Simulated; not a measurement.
**Be: a normal mode against strain**

Aim: map the energy of Be (P6_3/mmc, No. 194; 2 atoms in the cell) over two coordinates, and find its wells, ridges and stiffness.

The COD cell was measured well above room temperature, so it is larger than a cold one.

Method: DFT LDA+D3(BJ), scalar-relativistic, plane waves, PAW.

## (1) Starting point

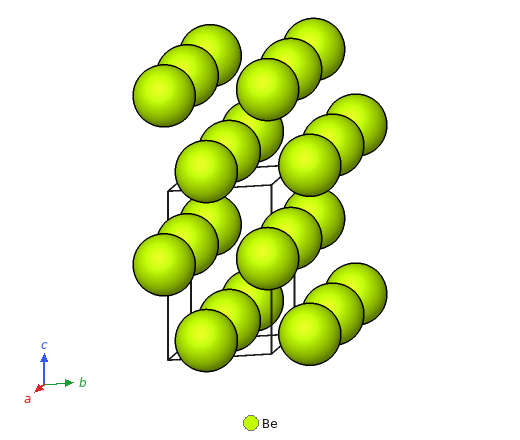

Start, viewed slightly off an axis; beryllium green. 3×2×2 cells are drawn.

As a file:

```cif
data_structure
_symmetry_space_group_name_H-M 'P6_3/mmc'
_symmetry_Int_Tables_number 194
_cell_length_a 2.1776
_cell_length_b 2.1776
_cell_length_c 3.4487
_cell_angle_alpha 90.000
_cell_angle_beta 90.000
_cell_angle_gamma 120.000
_cell_volume 14.16
loop_
_atom_site_label
_atom_site_type_symbol
_atom_site_symmetry_multiplicity
_atom_site_Wyckoff_symbol
_atom_site_fract_x
_atom_site_fract_y
_atom_site_fract_z
_atom_site_occupancy
Be1 Be 2 c 0.33333 0.66667 0.25000 1
```

This cell was relaxed beforehand with the same method: volume 7.08 Å³/atom, gap on the mesh none (metal).

## (2) The grid

The energy is mapped over a normal mode and a strain (zone-centre modes of the cell shown) (x along [1 0 0], y along [1 2 0], z along [0 0 1] of the conventional cell).

First coordinate, amplitude of mode 4 (501 cm⁻¹), largest displacement in the unstrained cell: 7 values from −0.134 Å. Second coordinate, equal normal strain along x, y and z: 7 values from −2.50 %.

Nothing else is relaxed (the pattern is fixed in fractional coordinates). Energies count from the relaxed high-symmetry cell. Points are written as (first, second).

The modes come from a phonon run on the reference cell, made beforehand.

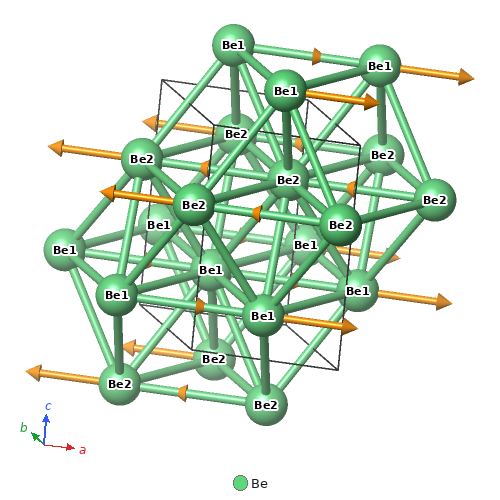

The reference structure; orange arrows give the pattern of the mode.

Displacement patterns for an amplitude of 1 (Å):

| atom | x1 | y1 | z1 |
| --- | --- | --- | --- |
| Be1 | 1.000 | 0.000 | 0.000 |
| Be2 | -1.000 | 0.000 | 0.000 |

Of the runs on the grid, 7 are shown in the steps below; the others differ only in the two coordinates.

## (3) Grid point (−0.045 Å, −0.83 %)

File input.yaml:

```yaml
crystal:
  lattice:
    - [2.1594924889, 0.0, 0.0]
    - [-1.0797462445, 1.8701753547, 0.0]
    - [0.0, 0.0, 3.4200449447]
  atoms:
    - { symbol: Be, position: [0.3128058297, 0.6666666667, 0.25] }
    - { symbol: Be, position: [0.6871941703, 0.3333333333, 0.75] }
basis:
  ecutwfc: 520.0
kpoints:
  mp_grid: { grid: [24, 24, 14] }
hamiltonian:
  xc: lda
  pseudopotentials: { kind: paw }
  dispersion: d3bj
scf:
  occupations: { method: gaussian, width: 0.15 }
output:
  forces: true
  stress: true
  eigenvalues: true
```

Command:

```bash
> dft run input.yaml --threads 1 --pin off --max-ram 2048MiB --backend cpu --events-out ev --progress --plain --runs-dir out
```

Standard output, cut to the lines that bear on the results:

```text
Warning: the engine holds no damping parameters fitted to this dispersion correction and functional, so the run takes those fitted to pbe (hamiltonian.dispersion, under Limitations)
Warning: RAYON_NUM_THREADS=1 ignored (pool sized by the plan → 1); use --threads N
[...]
Pseudopotentials: kind: paw
Pseudopotential: Be, paw, valence charge 2, recommended cutoff 420 eV (normal), Be.paw
Functional definition: SPW92
[...]
Crystal: 2 atoms, lattice volume = 13.812 Å³
Basis set: ecut = 520 eV, 379 PW (Γ)
Bands: 6, of which v1, the nominal top of the filled ones, is band 2 counted from 1 (1 counted from 0)
Symmetry: 4 space group operations
Space group: P21/m (ITA 11), of the structure as read, at distance tolerance 2.4e-5 Å
k-points: 2320 of 8064
[...]
SCF iter   1: F=—  HF=-177.218292 eV  |F-HF|=—  |Δ(HF+E_count)|=         —  Δρ=2.49e-3  dr2=4.51e-4  ethr=1.77e-3  ⟨swp⟩=5.3  Hψ=120521  notcnv=0
[...]
SCF iter   6: F=-177.217857 eV  HF=-177.217857 eV  |F-HF|=5.68e-14  |Δ(HF+E_count)|=  6.71e-12  Δρ=4.67e-8  dr2=1.18e-13  ethr=1.00e-12  ⟨swp⟩=1.0  Hψ=34928  notcnv=0
[...]
SCF converged after 6 iterations
Free energy (F): -177.217857 eV
[...]
E sigma→0 (E₀):  -177.216928 eV
Entropy (-TS):   -0.001859 eV (-0.929 meV/atom)
Fermi energy:    9.230833 eV
[...]
--- Forces (eV/Å), atoms counted from 1 ---
  atom   1  Be     0.38367121     0.04082414     0.00000000
  atom   2  Be    -0.38367121    -0.04082414     0.00000000
[...]
--- Stress (GPa, compression-positive) ---
        3.579405       3.707657       0.000000
        3.707657       3.900506       0.000000
        0.000000       0.000000       4.273857
  P = ⅓ Tr σ = 3.9179 GPa (39.179 kbar)
--- Band table (eV; the first three rows and the last of 2320) ---
  k-point 0: bands = ["-2.6952", "4.2263", "10.8681", "26.5588", "27.2193", "29.4150"]
[...]
```

Wall time 28 s (1 thread of Arm Neoverse N1, shared host); peak memory 0.62 GiB.

Energy on the map's scale: 21 meV.

## (4) The run at (−0.045 Å, −2.50 %)

input.yaml: that of step 3 with these lines changed.

```diff
@@ -2,5 +2,5 @@
   lattice:
-    - [2.1594924889, 0.0, 0.0]
-    - [-1.0797462445, 1.8701753547, 0.0]
-    - [0.0, 0.0, 3.4200449447]
+    - [2.1231271319, 0.0, 0.0]
+    - [-1.061563566, 1.8386820317, 0.0]
+    - [0.0, 0.0, 3.3624521741]
   atoms:
@@ -22 +22,5 @@
   eigenvalues: true
+  write_density: true
+  write_potential: true
+  elf: true
+  volumetric_format: npy
```

Command:

```bash
> dft run input.yaml --threads 1 --pin off --max-ram 2048MiB --backend cpu --events-out ev --progress --plain --runs-dir out
```

Standard output, cut to the lines that bear on the results:

```text
[...]
SCF converged after 6 iterations
Free energy (F): -177.183277 eV
[...]
E sigma→0 (E₀):  -177.182384 eV
Entropy (-TS):   -0.001787 eV (-0.894 meV/atom)
Fermi energy:    9.750807 eV
[...]
--- Forces (eV/Å), atoms counted from 1 ---
  atom   1  Be     0.40889752     0.04361879     0.00000000
  atom   2  Be    -0.40889752    -0.04361879     0.00000000
[...]
--- Stress (GPa, compression-positive) ---
       11.802589       4.326156       0.000000
        4.326156      12.175422       0.000000
        0.000000       0.000000      13.633306
  P = ⅓ Tr σ = 12.5371 GPa (125.371 kbar)
--- Band table (eV; the first three rows and the last of 2320) ---
  k-point 0: bands = ["-2.4451", "4.5450", "11.6048", "27.7898", "28.4730", "30.7477"]
[...]
```

Run time: 37 s. Hardware: 1 thread of Arm Neoverse N1, shared host; peak memory 0.59 GiB.

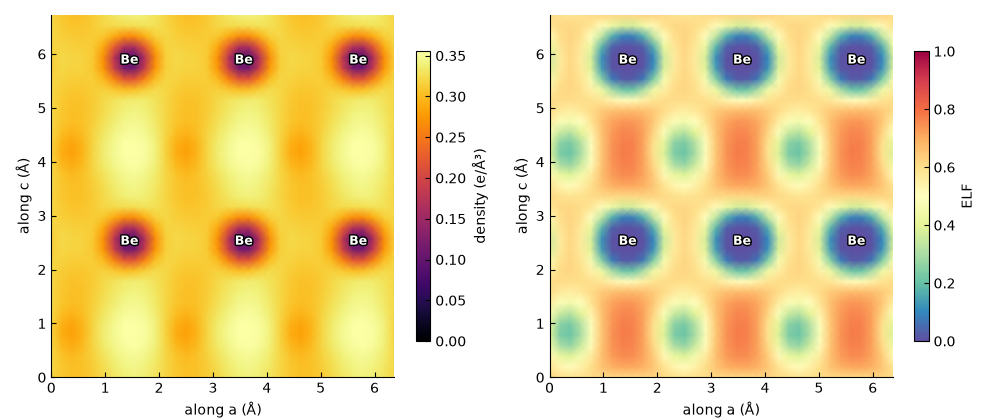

Density (left) and ELF (right) in a lattice plane of the grid's cell (edges 2.12 and 3.36 Å, at 0.333 of the third edge), which holds Be. Only atoms in the plane are labelled. Both are smooth fields of the valence electrons: close to the nuclei they are not physical.

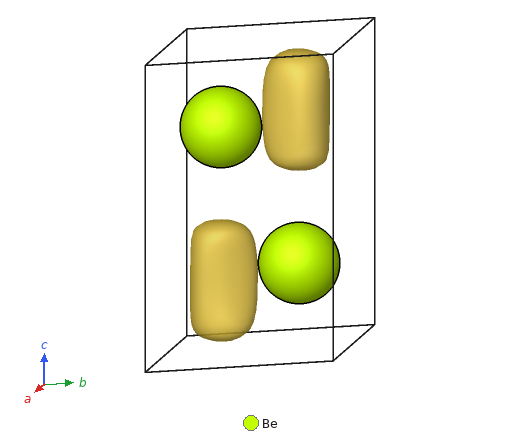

Surface of ELF = 0.71, drawn in one cell.

The highest ELF values outside the cores: 0.77 between the atoms, 1.2 Å from Be.

That is 56 meV from the zero.

## (5) Grid point (−0.045 Å, 2.50 %)

input.yaml: that of step 4 with these lines changed.

```diff
@@ -2,5 +2,5 @@
   lattice:
-    - [2.1231271319, 0.0, 0.0]
-    - [-1.061563566, 1.8386820317, 0.0]
-    - [0.0, 0.0, 3.3624521741]
+    - [2.2320054463, 0.0, 0.0]
+    - [-1.1160027232, 1.9329734179, 0.0]
+    - [0.0, 0.0, 3.5348856189]
   atoms:
```

Command:

```bash
> dft run input.yaml --threads 1 --pin off --max-ram 2048MiB --backend cpu --events-out ev --progress --plain --runs-dir out
```

Standard output, cut to the lines that bear on the results:

```text
Warning: the engine holds no damping parameters fitted to this dispersion correction and functional, so the run takes those fitted to pbe (hamiltonian.dispersion, under Limitations)
Warning: RAYON_NUM_THREADS=1 ignored (pool sized by the plan → 1); use --threads N
[...]
[... 3 set-up lines as earlier in the session ...]
[...]
Crystal: 2 atoms, lattice volume = 15.251 Å³
Basis set: ecut = 520 eV, 391 PW (Γ)
Bands: 6, of which v1, the nominal top of the filled ones, is band 2 counted from 1 (1 counted from 0)
[... 1 set-up line as earlier in the session ...]
Space group: P21/m (ITA 11), of the structure as read, at distance tolerance 2.5e-5 Å
k-points: 2320 of 8064
[...]
SCF iter   1: F=—  HF=-177.190065 eV  |F-HF|=—  |Δ(HF+E_count)|=         —  Δρ=2.46e-3  dr2=5.35e-4  ethr=1.77e-3  ⟨swp⟩=5.3  Hψ=120691  notcnv=0
[...]
SCF iter   6: F=-177.189769 eV  HF=-177.189769 eV  |F-HF|=8.53e-14  |Δ(HF+E_count)|=  6.03e-12  Δρ=3.87e-8  dr2=7.92e-14  ethr=1.00e-12  ⟨swp⟩=3.4  Hψ=45435  notcnv=0
[...]
SCF converged after 6 iterations
Free energy (F): -177.189769 eV
[...]
E sigma→0 (E₀):  -177.188770 eV
Entropy (-TS):   -0.001998 eV (-0.999 meV/atom)
Fermi energy:    8.274027 eV
[...]
--- Forces (eV/Å), atoms counted from 1 ---
  atom   1  Be     0.33671553     0.03567541     0.00000000
  atom   2  Be    -0.33671553    -0.03567541    -0.00000000
[...]
--- Stress (GPa, compression-positive) ---
       -8.937145       2.664640       0.000000
        2.664640      -8.702631       0.000000
        0.000000       0.000000     -10.032611
  P = ⅓ Tr σ = -9.2241 GPa (-92.241 kbar)
--- Band table (eV; the first three rows and the last of 2320) ---
  k-point 0: bands = ["-3.1283", "3.6405", "9.5229", "24.2889", "24.9069", "26.9540"]
[...]
```

It took 40 s on 1 thread of Arm Neoverse N1, shared host; peak memory 0.63 GiB.

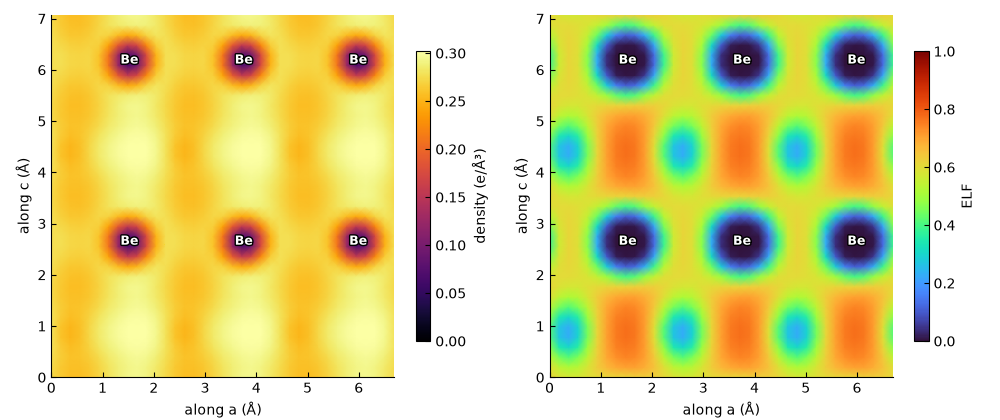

Density (left) and ELF (right) in a lattice plane of the grid's cell (edges 2.23 and 3.53 Å, at 0.333 of the third edge), which holds Be. Only atoms in the plane are labelled. Both are smooth fields of the valence electrons: close to the nuclei they are not physical.

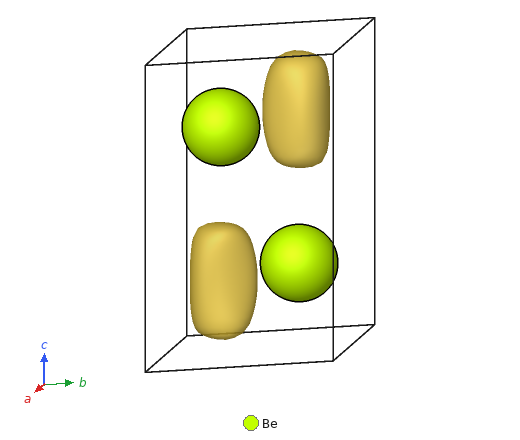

Surface of ELF = 0.71, drawn in one cell.

Maxima of ELF outside the ion cores: 0.77 between the atoms, 1.3 Å from Be.

On the map this point reads 49 meV.

(Continued in part 2 of 2.)
